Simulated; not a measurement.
# Collinear magnetic orders of YMnNi4, part 2 of 2

Aim: find out whether YMnNi4 carries moments, and which collinear order costs least.

Plane-wave spin-polarised DFT; first run at LDA; each input names its own settings.

So far, largest site moment (μB): step 2 (start 1: ferro +++++) 3.84; step 3 (order 2, typed as ferri +++−−) 3.84.

### Step 4. Start 3: antiferro q=(0,0,1/2) +−+−+−+−−+

Level of this step: LDA; plane-wave spin-polarised DFT, collinear, default PAW files, self-consistent single point.

Wavevectors q are in fractions of the reciprocal vectors of the first cell as typed.

The cell is doubled to 12 atoms to hold this order.

input.yaml reads:

```yaml
crystal:
  lattice:
    - [0.0, 3.472464, 3.472464]
    - [3.472464, 0.0, 3.472464]
    - [6.944928, 6.944928, 0.0]
  atoms:
    - { symbol: "Y", position: [0.0, 0.0, 0.0] }
    - { symbol: "Y", position: [0.0, 0.0, 0.5] }
    - { symbol: Mn, position: [0.25, 0.25, 0.125], spin: 3.5 }
    - { symbol: Mn, position: [0.25, 0.25, 0.625], spin: -3.5 }
    - { symbol: Ni, position: [0.62422433, 0.62422433, 0.0636635], spin: 1.0 }
    - { symbol: Ni, position: [0.62422433, 0.62422433, 0.5636635], spin: -1.0 }
    - { symbol: Ni, position: [0.62422433, 0.127327, 0.312112165], spin: 1.0 }
    - { symbol: Ni, position: [0.62422433, 0.127327, 0.812112165], spin: -1.0 }
    - { symbol: Ni, position: [0.127327, 0.62422433, 0.312112165], spin: 1.0 }
    - { symbol: Ni, position: [0.127327, 0.62422433, 0.812112165], spin: -1.0 }
    - { symbol: Ni, position: [0.62422433, 0.62422433, 0.312112165], spin: -1.0 }
    - { symbol: Ni, position: [0.62422433, 0.62422433, 0.812112165], spin: 1.0 }
magnetization:
  spin_polarized: true
kpoints:
  mp_grid: { grid: [8, 8, 4] }
hamiltonian:
  xc: lda
scf:
  occupations: { method: fermi_dirac, width: 0.1 }
  lower_state_search: "off"
checkpoint:
  write: ground.run
  compress: false
  write_wavefunctions: false
  write_every: 100000
```

Started as:

```bash
dft run input.yaml --threads 4 --pin off --max-ram 8192MiB --backend cpu --events-out ev --progress --plain --runs-dir out
```

Numbers of over 12 decimals in the logs are rounded to 6 here.

The log of the run:

```text
[...]
Crystal: 12 atoms, lattice volume = 167.484 Å³
Basis set: ecut = 420 eV, 3261 PW (Γ)
Bands: 127, of which v1, the nominal top of the filled ones, is band 98 counted from 1 (97 counted from 0)
Symmetry: 2 space group operations
[...]
k-points: 78 of 256 (time reversal used)
[...]
Starting moments: Σ|m| = 15 μB on 10 of 12 sites
[...]
Free energy (F): -61362.565958 eV
[...]
Internal energy: -61362.203745 eV  (E = F + TS)
E sigma→0 (E₀):  -61362.384852 eV
Entropy (-TS):   -0.362213 eV (-30.184 meV/atom)
Fermi energy:    15.255323 eV
[...]
[key lines of the parts left out:]
SCF converged after 22 iterations
Magnetization: 0.0000 μB (98.0000 up, 98.0000 down)
```

Elapsed: 74 s, on 4 threads of Arm Neoverse V2, shared host; peak memory 2 GiB; 4.9 min of CPU time.

Site moment by atom:

| atom | site moment (μB) |
| --- | --- |
| Y1 | -0.01 |
| Y2 | 0.01 |
| Mn3 | 3.87 |
| Mn4 | -3.87 |
| Ni5 | 0.16 |
| Ni6 | -0.16 |
| Ni7 | 0.08 |
| Ni8 | -0.08 |
| Ni9 | 0.08 |
| Ni10 | -0.08 |
| Ni11 | 0.08 |
| Ni12 | -0.08 |

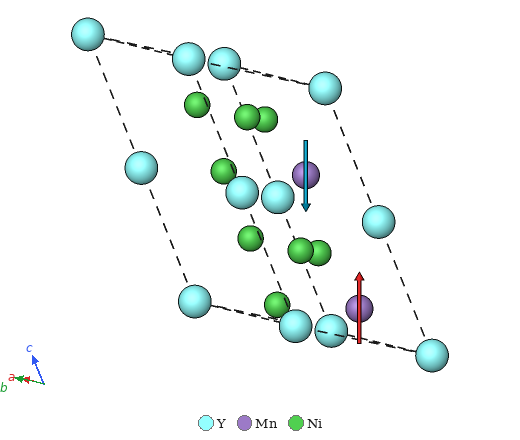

Site moment as arrows, the longest 3.87 μB. Up and down stand for the sign. Arrows give size and sign along the axis of quantisation, drawn up and down the page. The two directions have two colours. Some periodic images of atoms are drawn too.

The run ends antiferromagnetic, with moments up to 3.87 μB; some typed moments fell under 0.15 μB, 6.43 meV an atom above the first run in free energy.

### Step 5. Order 4, typed as antiferro q=(0,1/2,0) +−+−−++−+−

A self-consistent run from these starting moments shows which magnetic state they lead to.

This order needs a doubled cell of 12 atoms.

This run holds the same structure in another cell (b 4.911 → 9.822 Å, c 9.822 → 4.911 Å).

input.yaml reads:

```yaml
crystal:
  lattice:
    - [0.0, 3.472464, 3.472464]
    - [6.944928, 0.0, 6.944928]
    - [3.472464, 3.472464, 0.0]
  atoms:
    - { symbol: "Y", position: [0.0, 0.0, 0.0] }
    - { symbol: "Y", position: [0.0, 0.5, 0.0] }
    - { symbol: Mn, position: [0.25, 0.125, 0.25], spin: 3.5 }
    - { symbol: Mn, position: [0.25, 0.625, 0.25], spin: -3.5 }
    - { symbol: Ni, position: [0.62422433, 0.312112165, 0.127327], spin: 1.0 }
    - { symbol: Ni, position: [0.62422433, 0.812112165, 0.127327], spin: -1.0 }
    - { symbol: Ni, position: [0.62422433, 0.0636635, 0.62422433], spin: -1.0 }
    - { symbol: Ni, position: [0.62422433, 0.5636635, 0.62422433], spin: 1.0 }
    - { symbol: Ni, position: [0.127327, 0.312112165, 0.62422433], spin: 1.0 }
    - { symbol: Ni, position: [0.127327, 0.812112165, 0.62422433], spin: -1.0 }
    - { symbol: Ni, position: [0.62422433, 0.312112165, 0.62422433], spin: 1.0 }
    - { symbol: Ni, position: [0.62422433, 0.812112165, 0.62422433], spin: -1.0 }
magnetization:
  spin_polarized: true
kpoints:
  mp_grid: { grid: [8, 4, 8] }
hamiltonian:
  xc: lda
scf:
  occupations: { method: fermi_dirac, width: 0.1 }
  lower_state_search: "off"
checkpoint:
  write: ground.run
  compress: false
  write_wavefunctions: false
  write_every: 100000
```

The log of the run:

```text
[...]
Crystal: 12 atoms, lattice volume = 167.484 Å³
Basis set: ecut = 420 eV, 3261 PW (Γ)
Bands: 127, of which v1, the nominal top of the filled ones, is band 98 counted from 1 (97 counted from 0)
Symmetry: 6 space group operations
[...]
k-points: 35 of 256 (time reversal used)
[...]
Starting moments: Σ|m| = 15 μB on 10 of 12 sites
[...]
Free energy (F): -61362.565958 eV
[...]
Internal energy: -61362.203754 eV  (E = F + TS)
E sigma→0 (E₀):  -61362.384856 eV
Entropy (-TS):   -0.362204 eV (-30.184 meV/atom)
Fermi energy:    15.255300 eV
[...]
[key lines of the parts left out:]
SCF converged after 21 iterations
Magnetization: 0.0000 μB (98.0000 up, 98.0000 down)
```

Wall time 35 s (4 threads); peak memory 1.3 GiB; 2.3 min of CPU time.

The run ends antiferromagnetic, with moments up to 3.87 μB; some typed moments turned over, 6.43 meV an atom above the first run in free energy.

### Step 6. Start 5: antiferro q=(0,0,1/2) +−+−+−+−+−

The density is converged from the given moments; the state reached depends on that start.

The cell is doubled to 12 atoms to hold this order.

input.yaml reads:

```yaml
crystal:
  lattice:
    - [0.0, 3.472464, 3.472464]
    - [3.472464, 0.0, 3.472464]
    - [6.944928, 6.944928, 0.0]
  atoms:
    - { symbol: "Y", position: [0.0, 0.0, 0.0] }
    - { symbol: "Y", position: [0.0, 0.0, 0.5] }
    - { symbol: Mn, position: [0.25, 0.25, 0.125], spin: 3.5 }
    - { symbol: Mn, position: [0.25, 0.25, 0.625], spin: -3.5 }
    - { symbol: Ni, position: [0.62422433, 0.62422433, 0.0636635], spin: 1.0 }
    - { symbol: Ni, position: [0.62422433, 0.62422433, 0.5636635], spin: -1.0 }
    - { symbol: Ni, position: [0.62422433, 0.127327, 0.312112165], spin: 1.0 }
    - { symbol: Ni, position: [0.62422433, 0.127327, 0.812112165], spin: -1.0 }
    - { symbol: Ni, position: [0.127327, 0.62422433, 0.312112165], spin: 1.0 }
    - { symbol: Ni, position: [0.127327, 0.62422433, 0.812112165], spin: -1.0 }
    - { symbol: Ni, position: [0.62422433, 0.62422433, 0.312112165], spin: 1.0 }
    - { symbol: Ni, position: [0.62422433, 0.62422433, 0.812112165], spin: -1.0 }
magnetization:
  spin_polarized: true
kpoints:
  mp_grid: { grid: [8, 8, 4] }
hamiltonian:
  xc: lda
scf:
  occupations: { method: fermi_dirac, width: 0.1 }
  lower_state_search: "off"
checkpoint:
  write: ground.run
  compress: false
  write_wavefunctions: false
  write_every: 100000
```

The log of the run:

```text
[...]
Crystal: 12 atoms, lattice volume = 167.484 Å³
Basis set: ecut = 420 eV, 3261 PW (Γ)
Bands: 127, of which v1, the nominal top of the filled ones, is band 98 counted from 1 (97 counted from 0)
Symmetry: 6 space group operations
[...]
k-points: 35 of 256 (time reversal used)
[...]
Starting moments: Σ|m| = 15 μB on 10 of 12 sites
[...]
Free energy (F): -61362.565958 eV
[...]
Internal energy: -61362.203746 eV  (E = F + TS)
E sigma→0 (E₀):  -61362.384852 eV
Entropy (-TS):   -0.362212 eV (-30.184 meV/atom)
Fermi energy:    15.255323 eV
[...]
[key lines of the parts left out:]
SCF converged after 22 iterations
Magnetization: 0.0000 μB (98.0000 up, 98.0000 down)
```

Wall time 34 s (4 threads); peak memory 1.3 GiB; 2.3 min of CPU time.

The run ends antiferromagnetic, with moments up to 3.87 μB; some typed moments fell under 0.15 μB, 6.43 meV an atom above the first run in free energy.

### Step 7. Start 6: antiferro q=(0,1/2,1/2) +−+−+−+−+−

This order needs a doubled cell of 12 atoms.

This run holds the same structure in another cell (b 4.911 → 9.822 Å, c 9.822 → 8.506 Å, α 60.0 → 30.0°, β 60.0 → 54.7°).

input.yaml reads:

```yaml
crystal:
  lattice:
    - [0.0, 3.472464, 3.472464]
    - [6.944928, 0.0, 6.944928]
    - [6.944928, 3.472464, 3.472464]
  atoms:
    - { symbol: "Y", position: [0.0, 0.0, 0.0] }
    - { symbol: "Y", position: [0.0, 0.5, 0.0] }
    - { symbol: Mn, position: [0.25, 0.0, 0.25], spin: 3.5 }
    - { symbol: Mn, position: [0.25, 0.5, 0.25], spin: -3.5 }
    - { symbol: Ni, position: [0.62422433, 0.248448665, 0.127327], spin: 1.0 }
    - { symbol: Ni, position: [0.62422433, 0.748448665, 0.127327], spin: -1.0 }
    - { symbol: Ni, position: [0.62422433, 0.751551335, 0.62422433], spin: 1.0 }
    - { symbol: Ni, position: [0.62422433, 0.251551335, 0.62422433], spin: -1.0 }
    - { symbol: Ni, position: [0.127327, 0.0, 0.62422433], spin: 1.0 }
    - { symbol: Ni, position: [0.127327, 0.5, 0.62422433], spin: -1.0 }
    - { symbol: Ni, position: [0.62422433, 0.0, 0.62422433], spin: 1.0 }
    - { symbol: Ni, position: [0.62422433, 0.5, 0.62422433], spin: -1.0 }
magnetization:
  spin_polarized: true
kpoints:
  mp_grid: { grid: [8, 4, 8] }
hamiltonian:
  xc: lda
scf:
  occupations: { method: fermi_dirac, width: 0.1 }
  lower_state_search: "off"
checkpoint:
  write: ground.run
  compress: false
  write_wavefunctions: false
  write_every: 100000
```

The log of the run:

```text
[...]
Free energy (F): -61362.571824 eV
[...]
Internal energy: -61362.213929 eV  (E = F + TS)
E sigma→0 (E₀):  -61362.392876 eV
Entropy (-TS):   -0.357895 eV (-29.825 meV/atom)
Fermi energy:    15.262501 eV
[...]
[key lines of the parts left out:]
SCF converged after 21 iterations
Magnetization: 0.0000 μB (98.0000 up, 98.0000 down)
```

Elapsed: 70 s, on 4 threads; peak memory 1.7 GiB; 4.6 min of CPU time.

The run ends antiferromagnetic, with moments up to 3.88 μB; some typed moments fell under 0.15 μB, 5.94 meV an atom above the first run in free energy.

### Step 8. The states side by side

Lowest of the starts tried; no proof of the ground state; «order kept» is no where a typed moment turned over or fell under 0.15 μB. Ranking, by row:

| typed order | final state | order kept | energy over the lowest (meV an atom) | energy (meV a magnetic atom) | largest moment (μB) | net moment (μB a cell) | atoms |
| --- | --- | --- | --- | --- | --- | --- | --- |
| ferro +++++ | ferromagnetic | yes | 0 | 0 | 3.839 | 5.238 | 6 |
| ferri +++-- | ferromagnetic | no | 0 | 0 | 3.839 | 5.238 | 6 |
| antiferro q=(0,1/2,1/2) +-+-+-+-+- | antiferromagnetic | no | 5.936 | 7.123 | 3.878 | 0 | 12 |
| antiferro q=(0,0,1/2) +-+-+-+-+- | antiferromagnetic | no | 6.425 | 7.71 | 3.872 | 0 | 12 |
| antiferro q=(0,0,1/2) +-+-+-+--+ | antiferromagnetic | no | 6.425 | 7.71 | 3.872 | 0 | 12 |
| antiferro q=(0,1/2,0) +-+--++-+- | antiferromagnetic | no | 6.425 | 7.71 | 3.872 | 0 | 12 |

### Step 9. What came out

```
lowest state found                : ferromagnetic (typed ferro +++++)
largest site moment in that state : 3.84 μB
net moment a cell in that state   : 5.24 μB
next state                        : antiferromagnetic, 7.12 meV a magnetic atom higher
```

In words: Of the runs that finished, the ferromagnetic state from the start «ferro +++++» lies lowest, with moments up to 3.84 μB, 7.1 meV a magnetic atom below the next, an antiferromagnetic state. 5 of 6 starts lost or turned typed moments, so their energies belong to the state reached, not the one typed. These are free energies at a smearing of 0.1 eV; extrapolated to zero width the step to the next state is 8.31 meV a magnetic atom.

What this leaves open: Only free energies at a smearing of 0.1 eV are compared; with states at the Fermi level the differences shift at zero width. Only 3 distinct collinear end states were compared; further patterns, canted and longer-period orders are not in the ranking. The cell is a computed entry of a database, at its computed volume; whether it is the phase that this substance takes at low temperature was not checked, so the results belong to this structure alone. The program's own search for lower states was off in the run that this rests on.

[Logs and program files are shortened in this print: banners, set-up blocks, solver, clock and traceback lines can be left out without a mark of their own.]

[Logs are printed without paths, hosts, clocks, repeated set-up lines and the standing remarks that a program may print on its own settings, such as how far it seeks lower states.]

[Hosts, paths, dates, database ids (printed as entryN), source tags and the programs' standing remarks are cut or masked in the printed files.]

[Where a cell is said to come from a database of computed structures, the database is the Materials Project.]
